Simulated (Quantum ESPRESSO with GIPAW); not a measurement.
# Na₂Si₂O₅: what parts the ¹⁷O shieldings of O(3) and O(2)

Na₂Si₂O₅, orthorhombic, space group Pbcn (No. 60). The magnetic shielding tensors come from a GIPAW calculation (PBEsol, Quantum ESPRESSO), after the atoms had been relaxed in the given cell. The method adds up four parts: the currents of the core electrons, of the valence electrons as smooth waves, and two corrections for what these waves miss close to the nucleus, one diamagnetic and one paramagnetic.

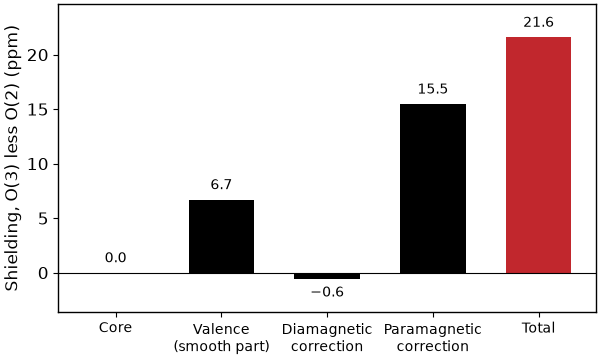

| site | neighbours | core | valence | diamagnetic corr. | paramagnetic corr. | shielding (ppm) |
| --- | --- | --- | --- | --- | --- | --- |
| O(2) | the bridge Si–O–Si (angle 136°) | 270.5 | 54.3 | 18.3 | −151.3 | 191.8 |
| O(1) | the bridge Si–O–Si (angle 158°) | 270.5 | 57.5 | 18.5 | −143.7 | 202.8 |
| O(3) | one Si and four Na at 1.59 to 2.60 Å | 270.5 | 61.0 | 17.7 | −135.8 | 213.4 |

O(3) is shielded by 21.6 ppm more than O(2). Most of this, 15.5 ppm, comes from the paramagnetic correction. The core, though it shields strongly, is taken from the free atom and drops out of the difference. Paramagnetic currents need empty states that the field can mix in, so they answer to bonding far more than diamagnetic ones do.

Measured cost of this study's runs, whether or not they are used above (PBEsol, Na2Si2O5, 36 atoms, k-mesh 2×3×1, cutoff 75 Ry), all on 16 MPI ranks of Arm Neoverse N1, shared host:

| program | run | wall time |
| --- | --- | --- |
| Quantum ESPRESSO's pw.x | SCF | 3.7 min |
| Quantum ESPRESSO's gipaw.x | NMR shieldings | 39 min |

Each time is that of one step. Some steps read the files of earlier runs, which need not all be listed here.

[This study's Quantum ESPRESSO runs used a patched development version (8.0dev).]
